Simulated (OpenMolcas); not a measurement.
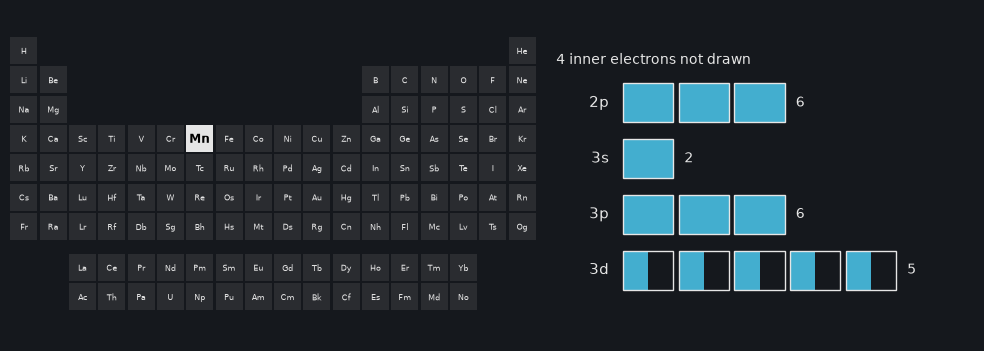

Left, the place of manganese in the periodic table; right, the outer shells of the leading configuration of the lowest level: a box for each of the 2l + 1 orbitals, shaded by the share of the shell that is filled, with the electron count at the right.

**Multiconfigurational calculation: Mn²⁺ (part 1 of 2)**

System: Mn²⁺, among 3 point charges of −2 e at 2.13 Å, trigonal planar (D3h), whose field is part of the energies.
Method: state-averaged CASSCF, active space 5 electrons in the shell 3d, basis ANO-RCC-VDZP, DKH2 scalar Hamiltonian, spin-orbit coupling by RASSI with atomic mean-field integrals (OpenMolcas).

**Input**
```
&GATEWAY
Coord
1

Mn 0.0 0.0 0.0
Basis=ANO-RCC-VDZP
Group=NoSym
NoMove
AngMom=0.0 0.0 0.0
AMFI
XField
3 Angstrom 0
2.130000 0.000000 0.000000 -2.000000
-1.065000 1.844634 0.000000 -2.000000
-1.065000 -1.844634 0.000000 -2.000000
&SEWARD
&RASSCF
FileOrb=start.orb
Symmetry=1
Spin=6
nActEl=5 0 0
Inactive=9
Ras2=5
CIRoot=1 1 1
SDav=1
CIMx=300
Iter=120 100
PrWF=0.3
OrbListing=Nothing
MaxOrb=0
>>> COPY $Project.JobIph JOB001
&RASSCF
FileOrb=start.orb
Symmetry=1
Spin=4
nActEl=5 0 0
Inactive=9
Ras2=5
CIRoot=24 24 1
SDav=24
CIMx=300
Iter=120 100
PrWF=0.3
OrbListing=Nothing
MaxOrb=0
>>> COPY $Project.JobIph JOB002
&RASSCF
FileOrb=start.orb
Symmetry=1
Spin=2
nActEl=5 0 0
Inactive=9
Ras2=5
CIRoot=75 75 1
SDav=75
CIMx=300
Iter=120 100
PrWF=0.3
OrbListing=Nothing
MaxOrb=0
>>> COPY $Project.JobIph JOB003
&RASSI
NrOfJobIphs=3 1 24 75
1
1 2 3 4 5 6 7 8 9 10 11 12 13 14 15 16 17 18 19 20 21 22 23 24
1 2 3 4 5 6 7 8 9 10 11 12 13 14 15 16 17 18 19 20 21 22 23 24 25 26 27
28 29 30 31 32 33 34 35 36 37 38 39 40 41 42 43 44 45 46 47 48 49 50 51
52 53 54 55 56 57 58 59 60 61 62 63 64 65 66 67 68 69 70 71 72 73 74 75
IphNames
JOB001
JOB002
JOB003
EJob
SpinOrbit
DIPRint=1.0
SOCoupling=1000.0
Subsets=2
Property=9
'ANGMOM' 1 'ANGMOM' 2 'ANGMOM' 3 'MLTPL  1' 1 'MLTPL  1' 2 'MLTPL  1' 3
'AMFI' 1 'AMFI' 2 'AMFI' 3
SOProperty=3
'ANGMOM' 1 'ANGMOM' 2 'ANGMOM' 3
```

The file start.orb holds starting orbitals from an earlier step. A driver script formed the levels outside the program, from RASSI's spin-orbit matrix and the active-space energies, averaged over the components of each term or state.

Command:
```bash
OMP_NUM_THREADS=1 MOLCAS_MEM=1689 MOLCAS_PROJECT=a pymolcas a.inp > a.log  # once for each step of the input, in one work folder
```

**The program's output (extracts)**
```
--- SEWARD ---
Basis set label: MN.ANO-RCC...5S4P2D1F.

      Electronic valence basis set:
      ------------------
      Associated Effective Charge  25.000000 au
      Associated Actual Charge     25.000000 au
      Nuclear Model: Point charge

      Shell  nPrim  nBasis  Cartesian Spherical Contaminant
         s      21       5        X
         p      15       4        X
         d      10       2                 X
         f       6       1                 X
                  Relativistic Douglas-Kroll-Hess integrals:
                    - DKH order of Hamiltonian: 2
                    - DKH order of Properties : 0
                  Atomic mean-field integrals
--- RASSCF ---
Wave function specifications:
      -----------------------------

      Number of closed shell electrons          18
      Number of electrons in active shells       5
      Max number of holes in RAS1 space          0
      Max nr of electrons in RAS3 space          0
      Number of inactive orbitals                9
      Number of active orbitals                  5
      Number of secondary orbitals              20
      Spin quantum number                      2.5
      State symmetry                             1
Orbital specifications:
      -----------------------

      Symmetry species                           1
                                                 a
      Frozen orbitals                            0
      Inactive orbitals                          9
      Active orbitals                            5
      RAS1 orbitals                              0
      RAS2 orbitals                              5
      RAS3 orbitals                              0
      Secondary orbitals                        20
      Deleted orbitals                           0
      Number of basis functions                 34
      Number of CSFs                             1
      Number of root(s) required                 1
      Iter CI   SX   CI       RASSCF       Energy    max ROT     max BLB   max BLB  Level Ln srch  Step   QN
          iter iter root      energy       change     param      element    value   shift minimum  type update
 Nr of preliminary CI iterations:   1
      Total energies have been shifted. Add                -1000.00 au
        1   1    7    1  -159.56020805    0.00E+00  -7.52E-02   10  23 1  1.22E-01*  0.25   0.00    SX    NO
        2   1    8    1  -159.58974507   -2.95E-02* -4.42E-02    9  22 1  1.06E-01*  0.35   0.00    SX    NO
        3   1    7    1  -159.59552441   -5.78E-03* -1.70E-02    8  21 1 -4.52E-02*  0.28   0.00    SX    NO
        4   1    7    1  -159.59694780   -1.42E-03* -1.34E-02    9  22 1  2.66E-02*  0.32   0.00    SX    NO
        5   1    7    1  -159.59738827   -4.40E-04* -3.07E-03    8  21 1 -1.53E-02*  0.29   0.68    QN   YES
        6   1    6    1  -159.59756391   -1.76E-04*  3.39E-03   12  15 1 -1.51E-03*  0.30   1.13    QN   YES
        7   1    5    1  -159.59757854   -1.46E-05*  1.92E-03   12  25 1 -7.49E-04*  0.30   1.57    LS   YES
        8   1    6    1  -159.59758075   -2.21E-06* -6.19E-04    8  21 1  1.00E-03*  0.30   1.00    QN   YES
        9   1    5    1  -159.59758176   -1.01E-06*  1.14E-04    8  21 1  1.52E-04*  0.30   1.20    QN   YES
       10   1    4    1  -159.59758179   -3.49E-08* -1.15E-05   12  25 1 -1.14E-05   0.30   1.06    QN   YES
       11   1    3    1  -159.59758179   -8.02E-10  -3.04E-06    9  22 1 -4.85E-06   0.30   1.35    QN   YES
      Convergence after 11 iterations
       12   1    3    1  -159.59758179   -7.41E-11  -3.04E-06    8  10 1  5.46E-07   0.30   1.35    QN   YES
      Natural orbitals and occupation numbers for root  1
      sym 1:   1.000000   1.000000   1.000000   1.000000   1.000000
::    RASSCF root number  1 Total energy:  -1159.59758179
--- RASSCF ---
Wave function specifications:
      -----------------------------

      Number of closed shell electrons          18
      Number of electrons in active shells       5
      Max number of holes in RAS1 space          0
      Max nr of electrons in RAS3 space          0
      Number of inactive orbitals                9
      Number of active orbitals                  5
      Number of secondary orbitals              20
      Spin quantum number                      1.5
      State symmetry                             1
Orbital specifications:
      -----------------------

      Symmetry species                           1
                                                 a
      Frozen orbitals                            0
      Inactive orbitals                          9
      Active orbitals                            5
      RAS1 orbitals                              0
      RAS2 orbitals                              5
      RAS3 orbitals                              0
      Secondary orbitals                        20
      Deleted orbitals                           0
      Number of basis functions                 34
      Number of CSFs                            24
      Number of root(s) required                24
      Iter CI   SX   CI       RASSCF       Energy    max ROT     max BLB   max BLB  Level Ln srch  Step   QN
          iter iter root      energy       change     param      element    value   shift minimum  type update
 Nr of preliminary CI iterations:   1
      Total energies have been shifted. Add                -1000.00 au
        1   1    7    0  -159.41403153    0.00E+00  -1.68E-02   14  27 1 -2.49E-02*  0.29   0.00    SX    NO
        2   1    7    0  -159.41538451   -1.35E-03* -5.66E-03    7  22 1 -2.71E-02*  0.26   0.00    SX    NO
        3   1    7    0  -159.41561508   -2.31E-04* -4.34E-03    7  22 1  9.99E-03*  0.28   0.00    SX    NO
        4   1    6    0  -159.41568615   -7.11E-05* -2.42E-03    9  21 1 -7.68E-03*  0.27   0.00    SX    NO
        5   1    6    0  -159.41571075   -2.46E-05* -9.62E-04    7  22 1  4.27E-03*  0.27   0.62    QN   YES
        6   1    5    0  -159.41572525   -1.45E-05* -1.98E-04   12  15 1 -1.05E-04*  0.27   1.01    QN   YES
        7   1    4    0  -159.41572530   -5.32E-08* -1.59E-04   12  15 1 -5.01E-05   0.27   1.80    LS   YES
        8   1    4    0  -159.41572531   -1.32E-08* -2.30E-05   10  23 1  2.97E-05   0.27   1.00    QN   YES
        9   1    4    0  -159.41572532   -2.62E-09  -8.50E-06    7  19 1 -6.33E-06   0.27   1.22    QN   YES
      Convergence after  9 iterations
       10   1    4    0  -159.41572532   -1.81E-10  -8.50E-06    7  22 1  2.15E-06   0.27   1.22    QN   YES
      Natural orbitals and occupation numbers for root  1
      sym 1:   0.434772   1.000000   1.565233   1.000000   0.999995
      Natural orbitals and occupation numbers for root  2
      sym 1:   1.000000   1.000000   1.565230   1.000000   0.434770
      Natural orbitals and occupation numbers for root  3
      sym 1:   1.290755   0.709245   1.000000   1.290755   0.709245
::    RASSCF root number  1 Total energy:  -1159.46650090
::    RASSCF root number  2 Total energy:  -1159.46650090
::    RASSCF root number  3 Total energy:  -1159.46433962
::    RASSCF root number  4 Total energy:  -1159.46416415
::    RASSCF root number  5 Total energy:  -1159.45857303
::    RASSCF root number  6 Total energy:  -1159.45857303
::    RASSCF root number  7 Total energy:  -1159.45609174
::    RASSCF root number  8 Total energy:  -1159.45247997
::    RASSCF root number  9 Total energy:  -1159.45247997
::    RASSCF root number 10 Total energy:  -1159.45230880
::    RASSCF root number 11 Total energy:  -1159.45230880
::    RASSCF root number 12 Total energy:  -1159.43109538
::    RASSCF root number 13 Total energy:  -1159.43109538
::    RASSCF root number 14 Total energy:  -1159.43020214
::    RASSCF root number 15 Total energy:  -1159.41972198
::    RASSCF root number 16 Total energy:  -1159.40637928
::    RASSCF root number 17 Total energy:  -1159.40637928
::    RASSCF root number 18 Total energy:  -1159.35689837
::    RASSCF root number 19 Total energy:  -1159.34692750
::    RASSCF root number 20 Total energy:  -1159.34692750
::    RASSCF root number 21 Total energy:  -1159.34397007
::    RASSCF root number 22 Total energy:  -1159.34391824
::    RASSCF root number 23 Total energy:  -1159.33478578
::    RASSCF root number 24 Total energy:  -1159.33478578
--- RASSCF ---
Wave function specifications:
      -----------------------------

      Number of closed shell electrons          18
      Number of electrons in active shells       5
      Max number of holes in RAS1 space          0
      Max nr of electrons in RAS3 space          0
      Number of inactive orbitals                9
      Number of active orbitals                  5
      Number of secondary orbitals              20
      Spin quantum number                      0.5
      State symmetry                             1
Orbital specifications:
      -----------------------

      Symmetry species                           1
                                                 a
      Frozen orbitals                            0
      Inactive orbitals                          9
      Active orbitals                            5
      RAS1 orbitals                              0
      RAS2 orbitals                              5
      RAS3 orbitals                              0
      Secondary orbitals                        20
      Deleted orbitals                           0
      Number of basis functions                 34
      Number of CSFs                            75
      Number of root(s) required                75
      Iter CI   SX   CI       RASSCF       Energy    max ROT     max BLB   max BLB  Level Ln srch  Step   QN
          iter iter root      energy       change     param      element    value   shift minimum  type update
 Nr of preliminary CI iterations:   1
      Total energies have been shifted. Add                -1000.00 au
        1   1    7    0  -159.30762268    0.00E+00   9.55E-03   14  27 1 -1.35E-02*  0.26   0.00    SX    NO
        2   1    7    0  -159.30809044   -4.68E-04* -3.91E-03    7  22 1 -1.66E-02*  0.24   0.00    SX    NO
        3   1    7    0  -159.30817614   -8.57E-05* -2.91E-03    7  22 1  6.76E-03*  0.25   0.00    SX    NO
        4   1    6    0  -159.30820541   -2.93E-05* -1.74E-03    8  20 1 -5.23E-03*  0.25   0.00    SX    NO
        5   1    6    0  -159.30821666   -1.12E-05* -6.99E-04    7  22 1  3.10E-03*  0.25   0.61    QN   YES
        6   1    4    0  -159.30822434   -7.68E-06* -1.13E-04   12  15 1 -5.96E-05   0.25   1.01    QN   YES
        7   1    4    0  -159.30822436   -1.71E-08*  1.00E-04   12  15 1 -2.80E-05   0.25   1.79    QN   YES
        8   1    4    0  -159.30822436   -4.75E-09  -4.05E-06    7  19 1 -3.23E-06   0.25   1.02    QN   YES
      Convergence after  8 iterations
        9   1    4    0  -159.30822436   -4.00E-11  -4.05E-06    7  19 1 -1.12E-06   0.25   1.02    QN   YES
      Natural orbitals and occupation numbers for root  1
      sym 1:   0.826999   0.993425   1.345867   1.006657   0.827052
      Natural orbitals and occupation numbers for root  2
      sym 1:   0.827065   1.006657   1.345867   0.993425   0.826986
      Natural orbitals and occupation numbers for root  3
      sym 1:   0.797372   1.134594   1.136068   1.134594   0.797372
::    RASSCF root number  1 Total energy:  -1159.40029046
::    RASSCF root number  2 Total energy:  -1159.40029046
::    RASSCF root number  3 Total energy:  -1159.39982411
::    RASSCF root number  4 Total energy:  -1159.39971221
::    RASSCF root number  5 Total energy:  -1159.39968962
::    RASSCF root number  6 Total energy:  -1159.39951730
::    RASSCF root number  7 Total energy:  -1159.39951730
::    RASSCF root number  8 Total energy:  -1159.39903054
::    RASSCF root number  9 Total energy:  -1159.39903054
::    RASSCF root number 10 Total energy:  -1159.39683303
::    RASSCF root number 11 Total energy:  -1159.39683303
::    RASSCF root number 12 Total energy:  -1159.39337362
::    RASSCF root number 13 Total energy:  -1159.39337332
::    RASSCF root number 14 Total energy:  -1159.37878062
::    RASSCF root number 15 Total energy:  -1159.37878062
::    RASSCF root number 16 Total energy:  -1159.37727735
::    RASSCF root number 17 Total energy:  -1159.37727735
::    RASSCF root number 18 Total energy:  -1159.37693709
::    RASSCF root number 19 Total energy:  -1159.37579825
::    RASSCF root number 20 Total energy:  -1159.37564205
::    RASSCF root number 21 Total energy:  -1159.37017987
::    RASSCF root number 22 Total energy:  -1159.37017987
::    RASSCF root number 23 Total energy:  -1159.37009640
::    RASSCF root number 24 Total energy:  -1159.37009640
::    RASSCF root number 25 Total energy:  -1159.36998008
::    RASSCF root number 26 Total energy:  -1159.36934677
::    RASSCF root number 27 Total energy:  -1159.36934677
::    RASSCF root number 28 Total energy:  -1159.36720130
::    RASSCF root number 29 Total energy:  -1159.36715627
::    RASSCF root number 30 Total energy:  -1159.35787338
```

(Continued in part 2.) Outcome of the run: converged.

Time and hardware: the OpenMolcas run behind this took 21 s of wall time on one thread of Arm Neoverse V2. The host was shared with other jobs.
